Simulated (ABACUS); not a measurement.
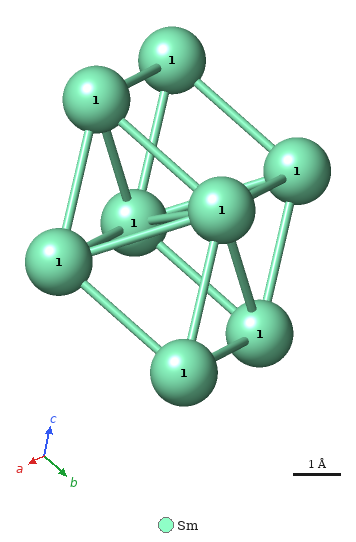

Figure 1. The structure (ball-and-stick view of the cell of the calculation, seen slightly off an axis; atoms are numbered from 1 in the order of the input). Near neighbours in the crystal (not all of them lie inside the picture): Sm has 12 Sm at 3.70 to 3.71 Å.

## Sm: single-point calculation at one volume of an equation of state (part 1 of 2)

Sm (1 atom in the cell), computed with Kohn-Sham DFT of a periodic cell, PBE, PseudoDojo NC SR 0.4.1 PBE standard, lanthanides 3+ (f in core), spin-polarised (ABACUS 3.10.1).

The structure derives from a Materials Project entry. It belongs to a series of runs on one base structure; here: volume scaled by 1.06.

The program's output
```
ABACUS v3.10.1

               Atomic-orbital Based Ab-initio Computation at UStc

 ------------------------------------------------------------------------------------

 READING GENERAL INFORMATION
                           global_out_dir = OUT.Sm/
                           global_in_card = INPUT
                               pseudo_dir = ./
                              orbital_dir =
                                    DSIZE = 4
                                    GSIZE = 1

 READING UNITCELL INFORMATION
                                    ntype = 1
                  lattice constant (Bohr) = 1.88973
              lattice constant (Angstrom) = 1

 READING ATOM TYPE 1
                               atom label = Sm
                      L=0, number of zeta = 1
                      L=1, number of zeta = 1
                      L=2, number of zeta = 1
             number of atom for this type = 1
               magnetization of element 1 = 0
          Autoset magnetism for this atom = 1

                        TOTAL ATOM NUMBER = 1
DIRECT COORDINATES
    atom                   x                   y                   z     mag                  vx                  vy                  vz
taud_Sm1            0.0000000000        0.0000000000        0.0000000000  1.0000        0.0000000000        0.0000000000        0.0000000000

                          Volume (Bohr^3) = 242.005
                             Volume (A^3) = 35.8614

 Lattice vectors: (Cartesian coordinate: in unit of a_0)
             -1.85295            +1.85295            +2.61122
             +1.85295            -1.85295            +2.61122
             +1.85295            +1.85295            -2.61122
 Reciprocal vectors: (Cartesian coordinate: in unit of 2 pi/a_0)
                   +0           +0.269841           +0.191482
            +0.269841                  +0           +0.191482
            +0.269841           +0.269841                  +0
 The esolver type has been set to : ksdft_pw

                PAO radial cut off (Bohr) = 10

 Read in pseudopotential file is Sm.upf
                     pseudopotential type = NC
          exchange-correlation functional = PBE
                 nonlocal core correction = 1
                        valence electrons = 11
                                     lmax = 3
                           number of zeta = 4
                     number of projectors = 7
                           L of projector = 0
                           L of projector = 0
                           L of projector = 1
                           L of projector = 1
                           L of projector = 2
                           L of projector = 2
                           L of projector = 3
     initial pseudo atomic orbital number = 10
 The readin total magnetization is 1

 SETUP THE ELECTRONS NUMBER
            electron number of element Sm = 11
      total electron number of element Sm = 11
            AUTOSET number of electrons:  = 11
                           occupied bands = 6
                                   NBANDS = 10
                                   NLOCAL = 9

%%%%%%%%%%%%%%%%%%%%%%%%%%%%%%%%%%%%%%%%%%%%%%%%%%%%%%%%%%%%%%%%%%%%%%%%%%%%%%%%%%%%%%%%%%%%%%%%%%%%%%%%%%
 Warning: the number of valence electrons in pseudopotential > 8 for Sm: [Xe] 4f6 6s2
 Pseudopotentials with additional electrons can yield (more) accurate outcomes, but may be less efficient.
 If you're confident that your chosen pseudopotential is appropriate, you can safely ignore this warning.
%%%%%%%%%%%%%%%%%%%%%%%%%%%%%%%%%%%%%%%%%%%%%%%%%%%%%%%%%%%%%%%%%%%%%%%%%%%%%%%%%%%%%%%%%%%%%%%%%%%%%%%%%%

 SETUP THE PLANE WAVE BASIS
 energy cutoff for charge/potential (unit:Ry) = 200
            fft grid for charge/potential = [ 32, 32, 32 ]
                        fft grid division = [ 1, 1, 1 ]
        big fft grid for charge/potential = [ 32, 32, 32 ]
                                     nbxx = 32768
                                     nrxx = 32768

 SETUP PLANE WAVES FOR CHARGE/POTENTIAL
                    number of plane waves = 11575
                         number of sticks = 777

 PARALLEL PW FOR CHARGE/POTENTIAL
     PROC   COLUMNS(POT)             PW
        1            777          11575
 --------------- sum -------------------
        1            777          11575
                            number of |g| = 766
                                  max |g| = 18.0372
                                  min |g| = 0

----------- Double Check Mixing Parameters Begin ------------
mixing_type: broyden
mixing_beta: 0.4
mixing_gg0: 1
mixing_gg0_min: 0.1
mixing_beta_mag: 1.6
mixing_gg0_mag: 0
mixing_ndim: 8
----------- Double Check Mixing Parameters End ------------

 LATTICE VECTORS: (CARTESIAN COORDINATE: IN UNIT OF A0)
             -1.85295            +1.85295            +2.61122
             +1.85295            -1.85295            +2.61122
             +1.85295            +1.85295            -2.61122
                       right hand lattice = 1
                                   NORM_A = 3.69936
                                   NORM_B = 3.69936
                                   NORM_C = 3.69936
                           ALPHA (DEGREE) = 119.883
                           BETA  (DEGREE) = 119.883
                           GAMMA (DEGREE) = 90.2025

 The lattice vectors have been changed (STRU_SIMPLE.cif)

(for optimal symmetric configuration:)
                             BRAVAIS TYPE = 6
                     BRAVAIS LATTICE NAME = 06. Tetrogonal I (body-centered)
                                    ibrav = 6
                                    IBRAV = 6
                                  BRAVAIS = BODY CENTERED TETROGONAL CELL
                       LATTICE CONSTANT A = 3.70589
                                C/A RATIO = 1.40922
Original cell was already a primitive cell.
                        ROTATION MATRICES = 16
              PURE POINT GROUP OPERATIONS = 16
                   SPACE GROUP OPERATIONS = 16
                              POINT GROUP = D_4h
               POINT GROUP IN SPACE GROUP = D_4h

 SETUP K-POINTS
                                    nspin = 2
                   Input type of k points = Monkhorst-Pack(Gamma)
                                   nkstot = 1000
                       right hand lattice = 1
(for reciprocal lattice: )
                             BRAVAIS TYPE = 6
                     BRAVAIS LATTICE NAME = 06. Tetrogonal I (body-centered)
                                    ibrav = 6
                       right hand lattice = 1
(for k-lattice: )
                             BRAVAIS TYPE = 6
                     BRAVAIS LATTICE NAME = 06. Tetrogonal I (body-centered)
                                    ibrav = 6
                       right hand lattice = 1
                        ROTATION MATRICES = 16
                               nkstot_ibz = 102
K-POINTS REDUCTION ACCORDING TO SYMMETRY
     IBZ    DIRECT_X    DIRECT_Y    DIRECT_Z  WEIGHT  ibz2bz
       1  0.00000000  0.00000000  0.00000000  0.0010       0
       2 -0.10000000  0.00000000  0.10000000  0.0080       1
       3 -0.20000000  0.00000000  0.20000000  0.0080       2
       4 -0.30000000  0.00000000  0.30000000  0.0080       3
       5 -0.40000000  0.00000000  0.40000000  0.0080       4
       6  0.50000000  0.00000000  0.50000000  0.0040       5
       7  0.10000000  0.10000000 -0.20000000  0.0080      11
       8 -0.10000000 -0.20000000  0.30000000  0.0160      12
       9 -0.10000000 -0.30000000  0.40000000  0.0160      13
      10  0.40000000  0.10000000  0.50000000  0.0160      14
      11  0.50000000  0.10000000  0.40000000  0.0160      15
      12 -0.40000000  0.10000000  0.30000000  0.0160      16
      13 -0.10000000  0.30000000 -0.20000000  0.0160      17
      14 -0.20000000  0.10000000  0.10000000  0.0160      18
      15 -0.10000000  0.10000000  0.00000000  0.0040      19
      16 -0.20000000 -0.20000000  0.40000000  0.0080      22
      17  0.30000000  0.20000000  0.50000000  0.0160      23
      18  0.40000000  0.20000000  0.40000000  0.0160      24
      19  0.50000000  0.20000000  0.30000000  0.0160      25
      20 -0.20000000  0.40000000 -0.20000000  0.0160      26
      21 -0.20000000  0.30000000 -0.10000000  0.0160      27
      22 -0.20000000  0.20000000  0.00000000  0.0040      28
      23  0.30000000  0.30000000  0.40000000  0.0080      33
      24  0.40000000  0.30000000  0.30000000  0.0160      34
      25  0.50000000  0.30000000  0.20000000  0.0160      35
      26 -0.40000000  0.30000000  0.10000000  0.0160      36
      27 -0.30000000  0.30000000  0.00000000  0.0040      37
      28  0.40000000  0.40000000  0.20000000  0.0080      44
      29  0.50000000  0.40000000  0.10000000  0.0160      45
      30 -0.40000000  0.40000000  0.00000000  0.0040      46
[... 72 further k points ...]

                               nkstot now = 102
[... K-POINTS DIRECT COORDINATES: 102 rows ...]

           k-point number in this process = 26
       minimum distributed K point number = 25
[... stars of the k points ...]
                             nks(nspin=2) = 52
                          nkstot(nspin=2) = 204

[... K-POINTS CARTESIAN COORDINATES: 52 rows ...]

[... K-POINTS DIRECT COORDINATES: 52 rows ...]

 SETUP PLANE WAVES FOR WAVE FUNCTIONS
     energy cutoff for wavefunc (unit:Ry) = 50
              fft grid for wave functions = [ 32, 32, 32 ]
                    number of plane waves = 2133
                         number of sticks = 253

 PARALLEL PW FOR WAVE FUNCTIONS
     PROC   COLUMNS(POT)             PW
        1            253           2133
 --------------- sum -------------------
        1            253           2133

 SETUP NONLOCAL PSEUDOPOTENTIALS IN PLANE WAVE BASIS
 Sm non-local projectors:
 projector 1 L=0
 projector 2 L=0
 projector 3 L=1
 projector 4 L=1
 projector 5 L=2
 projector 6 L=2
 projector 7 L=3
      TOTAL NUMBER OF NONLOCAL PROJECTORS = 25

 Init Non-Local PseudoPotential table :
 Init Non-Local-Pseudopotential done.

                                     npwx = 1459

 Make real space PAO into reciprocal space.
       max mesh points in Pseudopotential = 1001
     dq(describe PAO in reciprocal space) = 0.01
                                    max q = 853

 number of pseudo atomic orbitals for Sm is 4
WARNING: norm of atomic wavefunction # 3 of atomic type Sm is 0.999573, renormalized
WARNING: norm of atomic wavefunction # 4 of atomic type Sm is 0.99888, renormalized

 -------------------------------------------
 SELF-CONSISTENT
 -------------------------------------------
                                 init_chg = atomic

 PW ALGORITHM --------------- ION=   1  ELEC=   1--------------------------------
 Notice: Threshold on eigenvalues was too large.
 hsover_error=0.11 > DRHO=0.00567766
 Origin diag ethr = 0.01
 New diag ethr = 5.16151e-05
          total magnetism (Bohr mag/cell) = 0.267415
       absolute magnetism (Bohr mag/cell) = 0.267524
                        nelec for spin up = 5.63371
                      nelec for spin down = 5.36629

 Density error is 0.00628848975109
                          Error Threshold = 5.16151312008e-05
----------------------------------------------------------
     Energy           Rydberg                 eV
----------------------------------------------------------
 E_KohnSham     -80.1290100371       -1090.2111116040
 E_Harris       -80.3211286849       -1092.8250199062
 E_Fermi        0.7283701659         9.9099845092
----------------------------------------------------------
```

Time and hardware: the PBE equation of state behind this took 5.4 s on 4 MPI ranks of Intel Xeon 6975P-C (Granite Rapids). Launch command: `OMP_NUM_THREADS=1 mpirun -np 4 abacus > log`. The host was shared with other jobs.
